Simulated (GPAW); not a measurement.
# Monolayer TaSeS: surface electronic structure, part 3 of 7

Aim: the bands that angle-resolved photoemission would see on monolayer TaSeS, and the vacuum level. Spin–orbit coupling is left out of the bands unless a step names it.

GPAW 26.7.0; DFT, PBEsol, PAW datasets of GPAW, plane waves, scalar-relativistic.

So far, work function, upper face (eV): step 3 (relaxation) 5.05.

## (4) Bands by layer

The main run: bands along the zone's path, the DOS and the planar potential.

File run.py:

```python
import json
import numpy as np
from ase import Atoms
from ase.parallel import paropen
from gpaw import GPAW, PW, FermiDirac, Mixer, MixerDif, setup_paths

setup_paths.insert(0, '.')
atoms = Atoms(['S', 'Ta', 'Se'],
              cell=[[3.433328, 0.0, 0.0], [-1.716664, 2.973349, 0.0], [0.0, 0.0, 18.210132]],
              scaled_positions=[[0.333333, 0.666667, 0.58621], [-0.0, 0.0, 0.505586], [0.666667, 0.333333, 0.413793]],
              pbc=(True, True, False),
              magmoms=[0.0, -0.6, 0.0])
params = dict(mode=PW(420),
              xc='PBEsol',
              kpts={'size': (12, 12, 1), 'gamma': True},
              occupations=FermiDirac(0.05),
              nbands=-8,
              maxiter=200,
              txt='gs.txt',
              mixer=MixerDif(0.05, 8, 80),
              poissonsolver={'dipolelayer': 'xy'})
atoms.calc = calc = GPAW(**params)
atoms.get_potential_energy()
ef = calc.get_fermi_level()
nk, ns = len(calc.get_ibz_k_points()), calc.get_number_of_spins()
out = dict(free=atoms.get_potential_energy(force_consistent=True), ef=ef, nel=calc.get_number_of_electrons(), cell=atoms.cell[:], frac=atoms.get_scaled_positions(wrap=False),
           eig=[[calc.get_eigenvalues(k, s) for k in range(nk)] for s in range(ns)], forces=atoms.get_forces(apply_constraint=False), moments=atoms.get_magnetic_moments())
out['v'] = calc.get_electrostatic_potential().mean(axis=(0, 1))
out['site_potential'] = calc.get_atomic_electrostatic_potentials()
dos = calc.dos(shift_fermi_level=False)
e = ef + np.arange(-30, 12, 0.05)
out['e'], out['dos'] = e - ef, dos.raw_dos(e, width=0.15)
kpts = [[0.333333, 0.333333, 0.0], [0.316667, 0.316667, 0.0], [0.3, 0.3, 0.0], [0.283333, 0.283333, 0.0], ..., [0.35, 0.3, 0.0]]  # list cut here
bands = calc.fixed_density(kpts=kpts, symmetry='off', txt='bands.txt', convergence={'bands': -2})
out['band_e'] = [[bands.get_eigenvalues(k, s) for k in range(len(kpts))] for s in range(ns)]
bands.write('bands.gpw', mode='all')
with paropen('out.json', 'w') as f:
    json.dump(out, f, default=lambda a: a.tolist())
```

Run with:

```sh
> gpaw-setup -f PBEsol S > setup.log
> gpaw-setup -f PBEsol Ta > setup.log
> gpaw-setup -f PBEsol Se > setup.log
> OMP_NUM_THREADS=1 mpirun -n 4 gpaw python run.py > run.log
```

Numbers of over 12 decimals in the logs are rounded to 6 here.

Output:

```text
__  _  _
 | _ |_)|_||  |
 |__||  | ||/\| - 26.7.0

units:  Angstrom and eV
cores:  4
OpenMP: True

Versions:

Paths:

Git-hashes:

OMP_NUM_THREADS: 1

Environment variables:
  GPAW_CPUPY:          False
  GPAW_DEBUG:          False
  GPAW_MPI_BACKEND:    cgpaw
  GPAW_MPI_OPTIONS:    None
  GPAW_NO_C_EXTENSION: False
  GPAW_NO_GPU_MPI:     False
  GPAW_TRACE:          False
  GPAW_USE_GPUS:       False

Input parameters:
  mode=PW(ecut=420.0),
  kpts=MonkhorstPack(size=(12, 12, 1), gamma=True),
  maxiter=200,
  mixer=Pulay(name='pulay', nmaxold=8, beta=0.05, weight=80, sigma=0.015, g_ss=None),
  nbands=-8,
  occupations=Occupations(name='fermi-dirac', width=0.05, fixmagmom=False),
  poissonsolver=PoissonSolver(dipolelayer='xy'),
  xc=XC(name='PBEsol')

Diagonalizing LCAO Hamiltonian
Converting LCAO to pw mode

         S

       Ta
            Se

Atoms  # Å, Bohr magnetons
|   | symbol |         x |        y |         z |    initial magnetic moments |
|---|--------|-----------|----------|-----------|-----------------------------|
| 0 |      S | -0.000002 | 1.982234 | 10.674961 | ( 0.0000,  0.0000,  0.0000) |
| 1 |     Ta |  0.000000 | 0.000000 |  9.206788 | ( 0.0000,  0.0000, -0.6000) |
| 2 |     Se |  1.716666 | 0.991115 |  7.535225 | ( 0.0000,  0.0000,  0.0000) |

Unit cell  # Å
| periodic |         x |        y |         z |   lengths |     angles |
|----------|-----------|----------|-----------|-----------|------------|
|      yes |  3.433328 | 0.000000 |  0.000000 |  3.433328 |  90.000000 |
|      yes | -1.716664 | 2.973349 |  0.000000 |  3.433328 |  90.000000 |
|       no |  0.000000 | 0.000000 | 18.210132 | 18.210132 | 120.000002 |

Number of symmetries: 1
Symmetry operations  # r_c * U_cc + t_c -> r_c
|   | kind |            matrix            |
|---|------|------------------------------|
| 0 |  E   |  1, 0, 0,  0, 1, 0,  0, 0, 1 |

BZ-sampling:
  Number of BZ points: 144
  Number of IBZ points: 74

  Monkhorst-Pack size: [12, 12, 1]
  Monkhorst-Pack shift: [0.041667, 0.041667, 0.0]

K-points  # in reciprocal-cell coordinates
|     |                                coordinates |     weight |
|-----|--------------------------------------------|------------|
|   0 | ( -0.00000000,  -0.00000000,   0.00000000) | 0.00694444 |
|   1 | ( -0.00000000,   0.08333333,   0.00000000) | 0.01388889 |
|   2 | ( -0.00000000,   0.16666667,   0.00000000) | 0.01388889 |
|   3 | ( -0.00000000,   0.25000000,   0.00000000) | 0.01388889 |
|   4 | ( -0.00000000,   0.33333333,   0.00000000) | 0.01388889 |
|   5 | ( -0.00000000,   0.41666667,   0.00000000) | 0.01388889 |
|   6 | ( -0.00000000,   0.50000000,   0.00000000) | 0.00694444 |
|   7 | (  0.08333333,  -0.41666667,   0.00000000) | 0.01388889 |
|   8 | (  0.08333333,  -0.33333333,   0.00000000) | 0.01388889 |
|   9 | (  0.08333333,  -0.25000000,   0.00000000) | 0.01388889 |
| ... |                                            |            |
|  73 | (  0.50000000,   0.50000000,   0.00000000) | 0.00694444 |

Plane wave coefficients: 3660
Cutoff: 420.0 eV

Spin-components: 2 (collinear spins)
Bands:           21
Projectors:      16
Spin-degeneracy: 1
Datatype:        complex128

  Storage: CPU
  Wave functions: 178_473_792 bytes (44_618_448 per core)
  Projectors: 118_982_528 bytes (29_745_632 per core)

Parallelization:
  kpt:    4
  domain: 1
  band:   1

Density:
  Valence electrons: 25.0
  Components: 2
  Grid points: [18 18 90]
  Charge: 0.0  # |e|

Potential:
  Grid points: [18 18 90]

species:
  S:
    name:    Sulfur
    Z:       16.0
    valence: 6
    core:    10
    charge:  0.0  # [|e|]
    compensation charges:
      type: gauss
      rc: 0.24  # [Å]
      lmax: 2
    cutoffs:
      filter: 1.77  # [Å]
      core: 1.66  # [Å]
    projectors
    | kind |    occ | energy [eV] | rcut [Å] |
    |------|--------|-------------|----------|
    |   3s |  2.000 |     -17.192 |    0.974 |
    |   3p |  4.000 |      -6.978 |    0.979 |
    |    s |        |      10.020 |    0.974 |
    |    p |        |      20.234 |    0.979 |
    |    d |        |       0.000 |    0.900 |

    Using partial waves for S as LCAO basis

  Ta:
    name:    Tantalum
    Z:       73.0
    valence: 13
    core:    60
    charge:  0.0  # [|e|]
    compensation charges:
      type: gauss
      rc: 0.42  # [Å]
      lmax: 2
    cutoffs:
      filter: 2.36  # [Å]
      core: 3.45  # [Å]
    projectors
    | kind |    occ | energy [eV] | rcut [Å] |
    |------|--------|-------------|----------|
    |   5s |  2.000 |     -72.818 |    1.365 |
    |   6s |  2.000 |      -5.457 |    1.365 |
    |   5p |  6.000 |     -39.444 |    1.349 |
    |   6p |  0.000 |      -1.369 |    1.349 |
    |   5d |  3.000 |      -3.632 |    1.307 |
    |    d |        |      23.579 |    1.307 |

    Using partial waves for Ta as LCAO basis

  Se:
    name:    Selenium
    Z:       34.0
    valence: 6
    core:    28
    charge:  0.0  # [|e|]
    compensation charges:
      type: gauss
      rc: 0.27  # [Å]
      lmax: 2
    cutoffs:
      filter: 1.77  # [Å]
      core: 2.67  # [Å]
    projectors
    | kind |    occ | energy [eV] | rcut [Å] |
    |------|--------|-------------|----------|
    |   4s |  2.000 |     -17.281 |    0.847 |
    |   4p |  4.000 |      -6.511 |    1.005 |
    |    s |        |       9.930 |    0.847 |
    |    p |        |      20.700 |    1.005 |
    |    d |        |       0.000 |    0.847 |

    Using partial waves for Se as LCAO basis

Reference energy: -500944.671244  # eV

eigensolver:
  PPCG
  Converge bands: occupied
  niter=2

density mixing:
  Pulay-Mixer
  Linear mixing parameters: 0.05
  Old densities: 8
  Fourier metric: weight=80, sigma=0.015

occupation numbers:
  Fermi-Dirac:
    width: 0.0500  # eV

<gpaw.new.pw.poisson.DipoleLayerPWPoissonSolver object at 0x41861c58f470>
xc functional:
  name: PBEsol with 2 nearest neighbor stencil

Initialization done in: 2.123 s

convergence criteria:
- Maximum [total energy] change in last 3 cyles: 0.0005 eV / valence electron
- Maximum integral of absolute [dens]ity change: 0.0001 electrons / valence electron
- Maximum integral of absolute [eigenst]ate change: 4e-08 eV^2 / valence electron
maximum number of iterations: 200

SCF iterations
|iter     |     time |      energy | eigst |  dens |  magmom |
|---------|----------|-------------|-------|-------|---------|
|iter:   1|       0s |  -21.923998 | +0.13 |       |  -0.5989|
|iter:   2|       6s |  -21.859645 | -1.36 | -1.06 |  -0.5781|
|iter:   3|      11s |  -21.591710 | -1.65 | -1.10 |  -0.4694|
|iter:   4|      17s |  -21.563880 | -2.65 | -1.30 |  -0.4358|
|iter:   5|      22s |  -21.537594 | -2.50 | -1.36 |  -0.3569|
|iter:   6|      27s |  -21.539207 | -2.89 | -1.51 |  -0.2747|
|iter:   7|      33s |  -21.571757 | -2.43 | -1.70 |  -0.1398|
|iter:   8|      38s |  -21.541744 | -2.59 | -1.77 |  -0.1331|
|iter:   9|      44s |  -21.541996 | -3.93 | -2.29 |  -0.1167|
|iter:  10|      49s |  -21.542642c| -4.47 | -2.37 |  -0.0797|
|iter:  11|      54s |  -21.542718c| -5.04 | -2.62 |  -0.0736|
|iter:  12|      60s |  -21.543144c| -4.97 | -2.68 |  -0.0425|
|iter:  13|      65s |  -21.543259c| -5.52 | -2.94 |  -0.0290|
|iter:  14|      71s |  -21.543327c| -5.69 | -3.06 |  -0.0173|
|iter:  15|      76s |  -21.543357c| -5.84 | -3.25 |  -0.0078|
|iter:  16|      81s |  -21.543365c| -6.37 | -3.55 |  -0.0035|
|iter:  17|      87s |  -21.543365c| -7.32 | -3.82 |  -0.0031|
|iter:  18|      92s |  -21.543366c| -7.61c| -3.89 |  -0.0026|
|iter:  19|      96s |  -21.543366c| -7.51c| -3.99 |  -0.0021|
|iter:  20|      98s |  -21.543366c| -7.77c| -4.07c|  -0.0020|

Converged in 20 steps
SCF loop duration: 102.929 s (5.146 s/step)
Energy contributions relative to reference atoms: (reference = -500944.671244)

Energy contributions:
  Kinetic:          18.362145
  Coulomb:         -20.350824
  Zero:             -0.268364
  External:          0.000000
  Xc:              -19.279482
  Entropy:          -0.013682
  Spinorbit:         0.000000
  ----------------------------
  Free energy:     -21.550207
  Extrapolated:    -21.543366

dipole moment: (-5.655304, -10.986613, -0.021049)  # |e|*Ang

Total magnetic moment: (0.000000, 0.000000, -0.002004)

Local magnetic moments
|        x |        y |         z |
|----------|----------|-----------|
| 0.000000 | 0.000000 |  0.000024 |  # S    0
| 0.000000 | 0.000000 | -0.001500 |  # Ta   1
| 0.000000 | 0.000000 |  0.000149 |  # Se   2

Fermi level: -0.635
Eigenvalues  # (at kpt = [-0.000, -0.000, 0.000])
| band index |      eig [eV] | occ [0-1] |      eig [eV] | occ [0-1] |
|------------|---------------|-----------|---------------|-----------|
|          0 |       -69.311 |     1.000 |       -69.312 |     1.000 |
|        ... |               |           |               |           |
|          4 |       -15.363 |     1.000 |       -15.363 |     1.000 |
|          5 |       -14.014 |     1.000 |       -14.014 |     1.000 |
|          6 |        -6.758 |     1.000 |        -6.758 |     1.000 |
|          7 |        -4.344 |     1.000 |        -4.344 |     1.000 |
|          8 |        -4.344 |     1.000 |        -4.344 |     1.000 |
|          9 |        -3.220 |     1.000 |        -3.220 |     1.000 |
|         10 |        -1.020 |     1.000 |        -1.019 |     1.000 |
|         11 |        -1.020 |     1.000 |        -1.019 |     1.000 |
|         12 |        -0.580 |     0.253 |        -0.582 |     0.259 |
|         13 |        -0.580 |     0.253 |        -0.582 |     0.259 |
|         14 |        -0.277 |     0.001 |        -0.279 |     0.001 |
|         15 |         3.359 |     0.000 |         3.359 |     0.000 |
|         16 |         3.383 |     0.000 |         3.383 |     0.000 |
|         17 |         3.383 |     0.000 |         3.383 |     0.000 |
|         18 |         4.075 |     0.000 |         4.075 |     0.000 |
|         19 |         4.301 |     0.000 |         4.301 |     0.000 |
|         20 |         4.686 |     0.000 |         4.686 |     0.000 |

No gap
No difference between direct/indirect transitions
vacuum-level: 4.231  # V
Workfunctions: 5.052, 4.679 eV (top, bottom)

Forces  # eV/Ang
|        x |        y |        z |
|----------|----------|----------|
|  0.00001 |  0.00000 | -0.00499 |  # S    0
| -0.00000 |  0.00000 |  0.00312 |  # Ta   1
| -0.00001 | -0.00000 |  0.00004 |  # Se   2

Force computation time: 0.254  # s

timing:  # [seconds]
  Total:  150.173  # ━━━━━━━━━━━━━━━━━━━━━━━━━━━━━━━━━━━━━━━━━━━━━━━━━━━━━━━━
  Init:     1.718  # ╸
  SCF:    102.929  # ━━━━━━━━━━━━━━━━━━━━━━━━━━━━━━━━━━━━━━╸
  Forces:   0.254  #

Max RSS: 336.859  # MiB
```

It took 2.5 min on 4 MPI ranks of Arm Neoverse V1, shared host.

This step gave:

```
Fermi energy              : -0.6346 eV
site moments              : 0, -0.002, 0 μB
absolute magnetization    : 0 μB
work function, upper face : 5.052 eV
DOS at the Fermi level    : 1.687 states/eV/cell
```

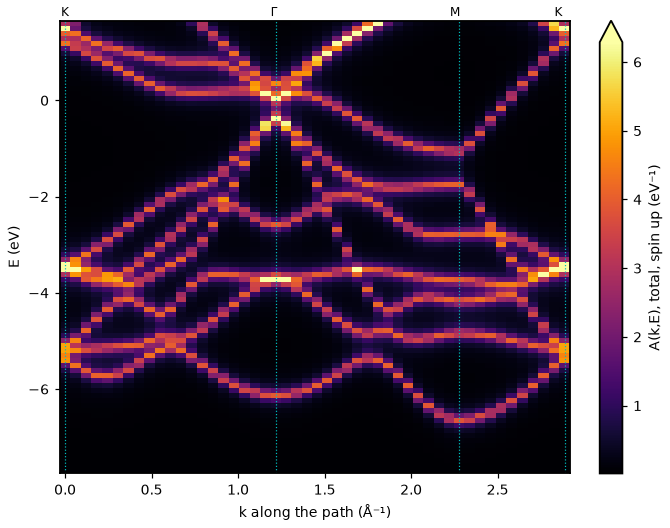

A(k,E), total, spin up over k along the path and E. Zero: Fermi level.

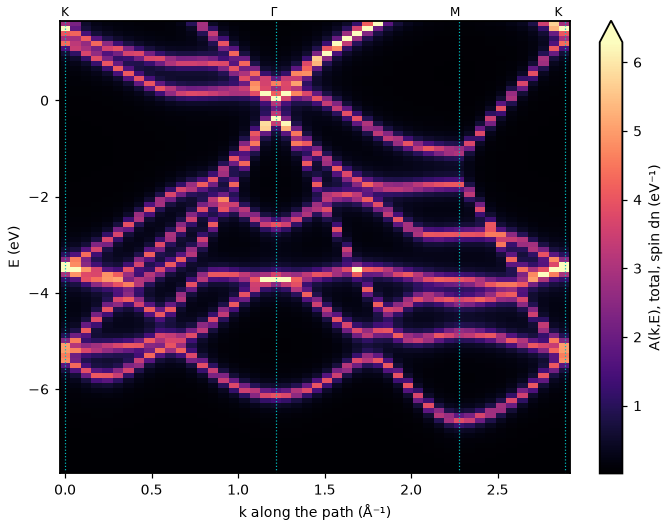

A(k,E), total, spin dn over k along the path and E. Zero: Fermi level.

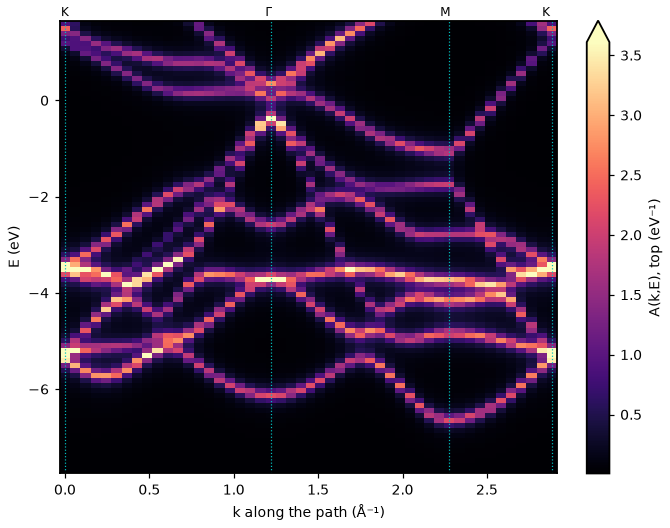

A(k,E), top over k along the path and E. Zero: Fermi level.

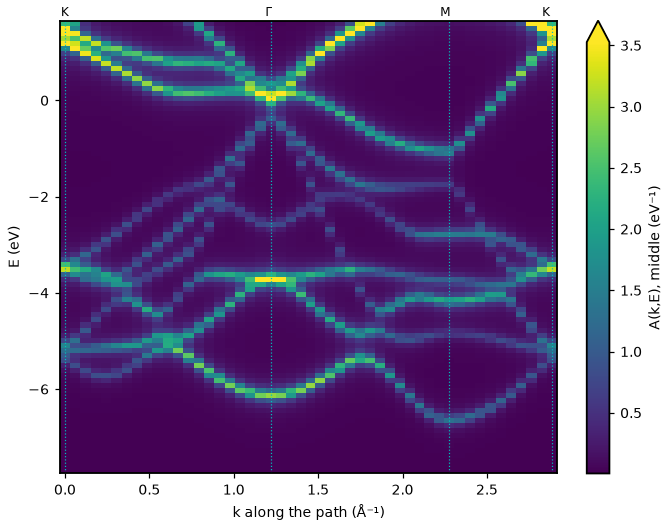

A(k,E), middle over k along the path and E. Zero: Fermi level.

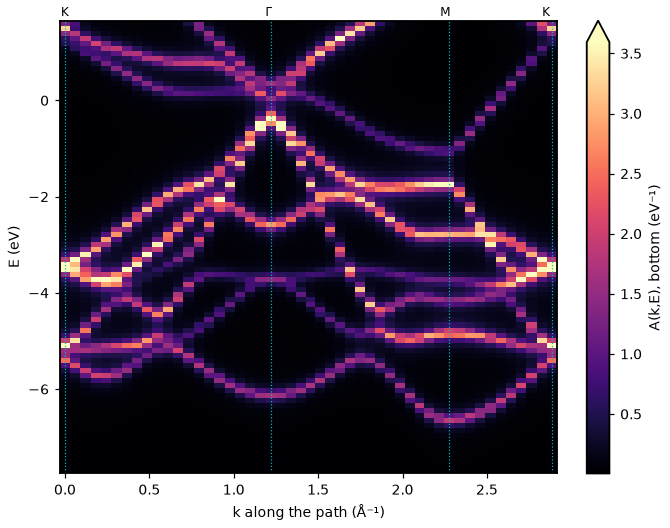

A(k,E), bottom over k along the path and E. Zero: Fermi level.

Peaks of A(k,E) at the labelled points: for each region the eleven nearest the zero at most, each over 6 % of that point's highest, and the highest may be left out; weight and spread sum the levels within three half widths or 0.3 eV, so near peaks share levels. Peaks of the spectral function, the first 40 of 72 rows:

```
point  weight on  E (eV)  A (1/eV)  weight near the peak  rms spread of levels (eV)
    K      total   -5.38     10.21                     4                      0.078
    K      total   -5.22     11.16                     6                      0.129
    K      total   -5.08     10.13                     4                      0.081
    K      total   -3.46     20.59                     6                      0.034
    K      total    1.22      9.05                     6                      0.136
    K      total     1.5     15.27                     6                      0.136
    K        top   -5.36     3.755                 1.872                      0.079
    K        top   -5.24      5.22                 1.872                      0.079
    K        top    -3.5     6.119                 1.882                      0.039
    K        top    1.22     1.014                 0.854                      0.122
    K        top    1.48     2.453                 0.854                      0.122
    K     middle   -5.22     1.325                 0.728                      0.124
    K     middle   -5.08      1.61                 0.578                      0.079
    K     middle   -3.48     3.577                 1.025                      0.031
    K     middle     1.2     5.075                 2.031                       0.13
    K     middle    1.48     6.303                 2.798                      0.141
    K     bottom   -5.38     2.572                 0.584                       0.01
    K     bottom   -5.06     4.194                 1.027                      0.008
    K     bottom   -3.44     7.353                  1.93                      0.017
    K     bottom     1.5     3.249                 0.944                      0.083
    Γ      total   -6.12     7.973                     2                          0
    Γ      total    -3.7     15.77                     4                          0
    Γ      total   -2.58     8.049                     2                          0
    Γ      total   -0.38      16.5                     4                          0
    Γ      total    0.06     16.86                     6                      0.143
    Γ      total    0.36     9.154                     2                      0.001
    Γ        top   -6.12     2.237                 0.561                          0
    Γ        top    -3.7      4.57                  1.16                          0
    Γ        top   -2.58     2.002                 0.497                          0
    Γ        top   -0.38      4.97                 1.232                          0
    Γ        top    0.06     1.901                 1.045                      0.147
    Γ        top    0.36     2.737                 0.649                      0.001
    Γ     middle   -6.12     2.977                 0.748                          0
    Γ     middle    -3.7     4.925                 1.252                          0
    Γ     middle   -2.58     0.848                 0.205                          0
    Γ     middle   -0.38     1.017                 0.193                          0
    Γ     middle    0.06      7.05                 2.103                      0.113
    Γ     middle    0.34     1.851                 2.103                      0.113
    Γ     bottom   -6.12     1.681                 0.422                          0
    Γ     bottom    -3.7      1.48                 0.372                          0
```

From the Fermi level. The planar mean, electrostatic potential by z:

```
z (Å)  planar mean, electrostatic potential (eV)
    0                                       4.87
    2                                       4.68
    4                                       4.68
    6                                       4.20
    8                                      -8.82
   10                                      -7.38
   12                                       4.41
   14                                       5.05
   16                                       5.05
   18                                       4.98
```

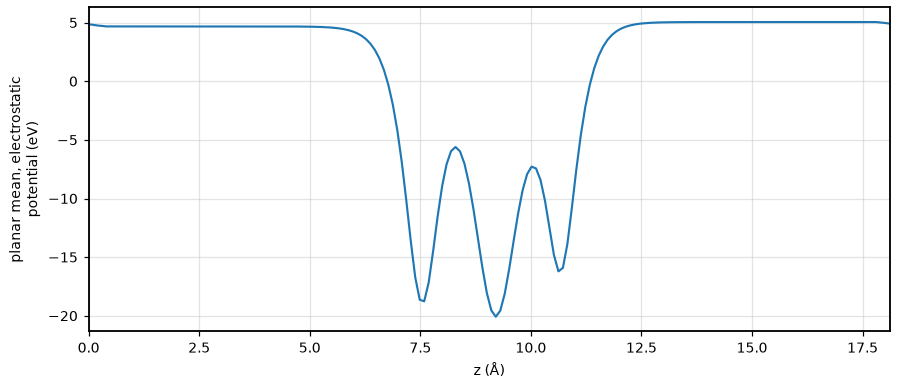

Planar mean, electrostatic potential, plotted against z.

The DOS has structure finer than the step of the table below, so its rows give means over 1 eV, whole bins alone (the curve runs from -16 to 4.6 eV). Peaks (eV: height): -13.2: 5.08, -4.9: 4.46, -3.7: 5.67, -2.8: 2.88, -2.4: 3.25, 2.1: 3.02, 4.0: 2.77.

The DOS by E, zero at the Fermi level; means over each step:

```
E (eV)  DOS (states/eV/cell)
   -15                 0.122
   -14                 0.752
   -13                  3.12
   -12               0.00505
   -11                     0
   -10                     0
    -9                     0
    -8                     0
    -7                 0.112
    -6                  1.32
    -5                  2.54
    -4                  3.60
    -3                  2.15
    -2                  1.98
    -1                 0.696
     0                  1.39
     1                  1.67
     2                  2.22
     3                  1.32
     4                  2.20
```

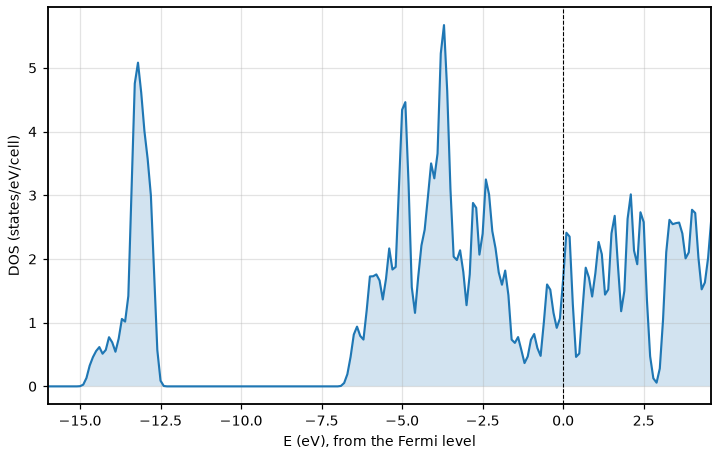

DOS against E.

Electrostatic potential energy averaged over the atom's compensation charge by atom:

```
atom  electrostatic potential energy averaged over the atom's compensation charge (eV)
  S1                                                                              -188
 Ta2                                                                               -93
 Se3                                                                              -183
```

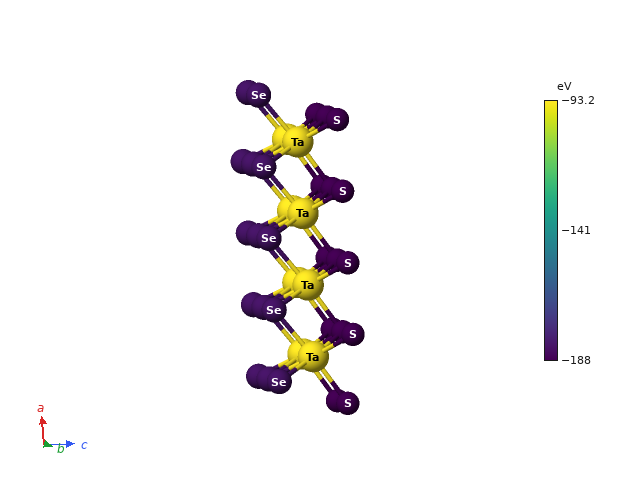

Atoms coloured by electrostatic potential energy averaged over the atom's compensation charge. 3×1×1 cells are drawn. Some periodic images of atoms are drawn too.

[end of part 3 of 7]

[Logs are printed without paths, hosts, clocks, repeated set-up lines and the standing remarks that a program may print on its own settings, such as how far it seeks lower states.]

[Hosts, paths, dates, database ids (printed as entryN), source tags and the programs' standing remarks are cut or masked in the printed files.]

[Maps of the electrostatic potential energy from the unnamed code leave out the sawtooth potential of an applied field or a dipole correction, so their vacuum need not be flat; work functions include it.]
